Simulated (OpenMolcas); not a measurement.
# Multiconfigurational calculation, with input and output: Pr⁴⁺

System: Pr⁴⁺, among 8 point charges of −1 e at 3.04 Å, hexagonal bipyramid (D6h), axial distortion 1.17, whose field is part of the energies.
Method: state-averaged CASSCF, active space 1 electron in the shell 4f, basis ANO-RCC-VDZP, DKH2 scalar Hamiltonian, spin-orbit coupling by RASSI with atomic mean-field integrals (OpenMolcas).

**Input**
```
&GATEWAY
Coord
1

Pr 0.0 0.0 0.0
Basis=ANO-RCC-VDZP
Group=XYZ
NoMove
AngMom=0.0 0.0 0.0
AMFI
XField
4 Angstrom 0
3.040000 0.000000 0.000000 -1.000000
1.520000 2.632717 0.000000 -1.000000
1.520000 -2.632717 0.000000 -1.000000
0.000000 0.000000 3.556800 -1.000000
&SEWARD
&RASSCF
FileOrb=start.orb
Symmetry=2
Spin=2
nActEl=1 0 0
Inactive=15 12
Ras2=0 7
CIRoot=7 7 1
SDav=7
CIMx=300
Iter=120 100
PrWF=0.3
OrbListing=Nothing
MaxOrb=0
>>> COPY $Project.JobIph JOB001
&RASSI
NrOfJobIphs=1 7
1 2 3 4 5 6 7
IphNames
JOB001
EJob
SpinOrbit
DIPRint=1.0
SOCoupling=1000.0
Subsets=2
Property=9
'ANGMOM' 1 'ANGMOM' 2 'ANGMOM' 3 'MLTPL  1' 1 'MLTPL  1' 2 'MLTPL  1' 3
'AMFI' 1 'AMFI' 2 'AMFI' 3
SOProperty=3
'ANGMOM' 1 'ANGMOM' 2 'ANGMOM' 3
```

The file start.orb holds starting orbitals from an earlier step. A driver script formed the levels outside the program, from RASSI's spin-orbit matrix and the active-space energies, averaged over the components of each term or state.

Hardware: 1 CPU thread, shared host.

Run as:
```bash
OMP_NUM_THREADS=1 MOLCAS_MEM=2252 MOLCAS_PROJECT=a pymolcas a.inp > a.log  # once for each step of the input, in one work folder
```

**Log (extracts)**
```
--- SEWARD ---
Basis set label: PR.ANO-RCC...7S6P4D2F1G.

      Electronic valence basis set:
      ------------------
      Associated Effective Charge  59.000000 au
      Associated Actual Charge     59.000000 au
      Nuclear Model: Point charge

      Shell  nPrim  nBasis  Cartesian Spherical Contaminant
         s      25       7        X
         p      22       6        X
         d      15       4                 X
         f      11       2                 X
         g       4       1                 X
                  Relativistic Douglas-Kroll-Hess integrals:
                    - DKH order of Hamiltonian: 2
                    - DKH order of Properties : 0
                  Atomic mean-field integrals
--- RASSCF ---
Wave function specifications:
      -----------------------------

      Number of closed shell electrons          54
      Number of electrons in active shells       1
      Max number of holes in RAS1 space          0
      Max nr of electrons in RAS3 space          0
      Number of inactive orbitals               27
      Number of active orbitals                  7
      Number of secondary orbitals              34
      Spin quantum number                      0.5
      State symmetry                             2
Orbital specifications:
      -----------------------

      Symmetry species                           1   2
                                                ag  au
      Frozen orbitals                            0   0
      Inactive orbitals                         15  12
      Active orbitals                            0   7
      RAS1 orbitals                              0   0
      RAS2 orbitals                              0   7
      RAS3 orbitals                              0   0
      Secondary orbitals                        21  13
      Deleted orbitals                           0   0
      Number of basis functions                 36  32
      Number of CSFs                             7
      Number of root(s) required                 7
      Iter CI   SX   CI       RASSCF       Energy    max ROT     max BLB   max BLB  Level Ln srch  Step   QN
          iter iter root      energy       change     param      element    value   shift minimum  type update
 Nr of preliminary CI iterations:   1
      Total energies have been shifted. Add                -9000.00 au
        1   1    7    0  -232.16533156    0.00E+00  -1.78E-01*  11  24 2 -4.55E-01*  0.00   0.00    SX    NO
        2   1    6    0  -232.46088122   -2.96E-01* -6.89E-02   14  27 1  8.93E-02*  0.10   0.00    SX    NO
        3   1    5    0  -232.47052600   -9.64E-03* -2.91E-02   11  24 2 -1.69E-02*  0.03   0.00    SX    NO
        4   1    5    0  -232.47143452   -9.09E-04* -1.25E-02   11  24 1  7.50E-03*  0.06   0.00    SX    NO
        5   1    5    0  -232.47157509   -1.41E-04*  6.09E-03   12  25 1 -2.72E-03*  0.05   0.70    QN   YES
        6   1    4    0  -232.47160834   -3.32E-05*  2.96E-03   15  21 2 -3.03E-04*  0.05   0.95    QN   YES
        7   1    4    0  -232.47160876   -4.25E-07*  1.32E-03   11  24 1  3.11E-04*  0.05   0.55    LS   YES
        8   1    4    0  -232.47160961   -8.53E-07*  1.10E-04   11  15 2 -1.06E-04*  0.05   1.00    QN   YES
        9   1    4    0  -232.47160965   -3.43E-08*  1.20E-04   11  15 2 -4.94E-05   0.05   1.15    QN   YES
       10   1    4    0  -232.47160965   -3.27E-09   8.71E-05   11  15 2 -1.27E-05   0.05   0.83    QN   YES
      Convergence after 10 iterations
       11   1    4    0  -232.47160965   -1.19E-09   8.71E-05   12  16 2  4.65E-06   0.05   0.83    QN   YES
      Natural orbitals and occupation numbers for root  1
      sym 2:  -0.000000   0.000000   0.000000   1.000000  -0.000000   0.000000   0.000000
      Natural orbitals and occupation numbers for root  2
      sym 2:   0.000000  -0.000000   0.000000  -0.000000   1.000000   0.000000  -0.000000
      Natural orbitals and occupation numbers for root  3
      sym 2:  -0.000000   0.000000   1.000000  -0.000000  -0.000000   0.000000   0.000000
::    RASSCF root number  1 Total energy:  -9232.47272392
::    RASSCF root number  2 Total energy:  -9232.47253723
::    RASSCF root number  3 Total energy:  -9232.47253723
::    RASSCF root number  4 Total energy:  -9232.47185150
::    RASSCF root number  5 Total energy:  -9232.47185150
::    RASSCF root number  6 Total energy:  -9232.46993723
::    RASSCF root number  7 Total energy:  -9232.46982897
--- RASSI ---
SPIN-FREE ENERGIES:
  (Shifted by EMIN (a.u.) =      -9232.4727239245)

 SF State       Relative EMIN(au)   Rel lowest level(eV)    D:o, cm**(-1)      L_eff

     1             0.0000000000        0.0000000000              0.0000         3.0
     2             0.0001866989        0.0050803357             40.9757         3.0
     3             0.0001866989        0.0050803357             40.9757         3.0
     4             0.0008724230        0.0237398397            191.4747         3.0
     5             0.0008724230        0.0237398397            191.4747         3.0
     6             0.0027866933        0.0758297884            611.6085         3.0
     7             0.0028949580        0.0787758196            635.3698         3.0
     Dipole printing threshold changed to   1.00000000E+00
Eigenvalues of complex Hamiltonian:
   -----------------------------------
  (Shifted by EMIN (a.u.) =      -9232.4727239245)

 SO State       Relative EMIN(au)   Rel lowest level(eV)    D:o, cm**(-1)     J-value

     1            -0.0080766298        0.0000000000              0.0000         2.5
     2            -0.0080766298        0.0000000000              0.0000         2.5
     3            -0.0075134494        0.0153249186            123.6038         2.1
     4            -0.0075134494        0.0153249186            123.6038         2.1
     5            -0.0056749713        0.0653524565            527.1031         1.2
     6            -0.0056749713        0.0653524565            527.1031         1.2
     7             0.0062164929        0.3889356806           3136.9778         3.5
     8             0.0062164929        0.3889356806           3136.9778         3.5
     9             0.0065267856        0.3973791769           3205.0792         3.2
    10             0.0065267856        0.3973791769           3205.0792         3.2
    11             0.0073303372        0.4192449291           3381.4384         2.6
    12             0.0073303372        0.4192449291           3381.4384         2.6
    13             0.0089913299        0.4644428441           3745.9842         1.4
    14             0.0089913299        0.4644428441           3745.9842         1.4
Weights of the five most important spin-orbit-free states for each spin-orbit state.

 SO State  Total energy (au)           Spin-free states, spin, and weights
 -------------------------------------------------------------------------------------------------------
    1        -0.008077       1 0.5  0.4349    2 0.5  0.2825    3 0.5  0.2825    5 0.5  0.0000    4 0.5  0.0000
    2        -0.008077       1 0.5  0.4349    2 0.5  0.2825    3 0.5  0.2825    5 0.5  0.0000    4 0.5  0.0000
    3        -0.007513       4 0.5  0.3471    5 0.5  0.3471    3 0.5  0.1529    2 0.5  0.1529    1 0.5  0.0000
    4        -0.007513       4 0.5  0.3471    5 0.5  0.3471    3 0.5  0.1529    2 0.5  0.1529    1 0.5  0.0000
    5        -0.005675       6 0.5  0.4121    7 0.5  0.4060    5 0.5  0.0909    4 0.5  0.0909    1 0.5  0.0000
    6        -0.005675       6 0.5  0.4121    7 0.5  0.4060    5 0.5  0.0909    4 0.5  0.0909    1 0.5  0.0000
    7         0.006216       1 0.5  0.5651    2 0.5  0.2175    3 0.5  0.2175    4 0.5  0.0000    6 0.5  0.0000
    8         0.006216       1 0.5  0.5651    2 0.5  0.2175    3 0.5  0.2175    4 0.5  0.0000    6 0.5  0.0000
    9         0.006527       3 0.5  0.3471    2 0.5  0.3471    4 0.5  0.1529    5 0.5  0.1529    1 0.5  0.0000
   10         0.006527       3 0.5  0.3471    2 0.5  0.3471    4 0.5  0.1529    5 0.5  0.1529    1 0.5  0.0000
   11         0.007330       5 0.5  0.4090    4 0.5  0.4090    6 0.5  0.0969    7 0.5  0.0851    2 0.5  0.0000
   12         0.007330       5 0.5  0.4090    4 0.5  0.4090    6 0.5  0.0969    7 0.5  0.0851    2 0.5  0.0000
```

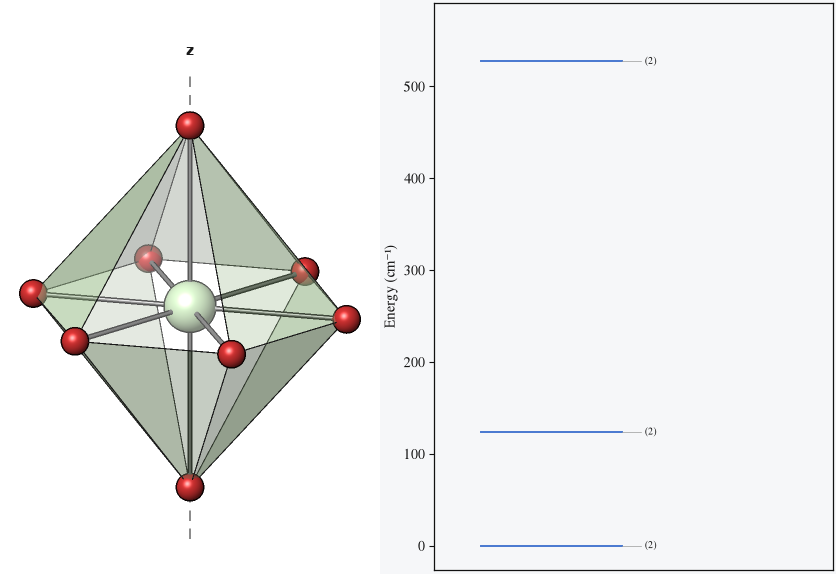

**Figure 1.** Pr⁴⁺ (4f) among 8 point charges of −1 e at 3.04 Å, arranged as: hexagonal bipyramid (D6h), axial distortion 1.17, with its levels. Labels give the representation in O, Td, D4 or D3 as the site allows (double group for half-integer spin) where it could be assigned and, in brackets, the degeneracy; spin-free states, where drawn, share the zero of the spin-orbit levels. The ground level is a Kramers doublet, 100 % from states of spin multiplicity 2, effective J = 2.50, with |mJ| = 1/2 the largest share (100 %). Its principal g values are 0.87, 2.56 and 2.56, easy-plane. The next level lies at 124 cm⁻¹. The lowest J multiplet spreads over 527 cm⁻¹.

**Summary**

```tsv
quantity	value
outcome	converged
energy of the lowest spin-free term	−9232.47272 hartree
energy of the lowest spin-orbit level	−9232.48080 hartree
largest spread among components of a term	0.0 cm⁻¹
wall time	3.6 s
```

**Notes**

To bear in mind: point charges have no covalency.
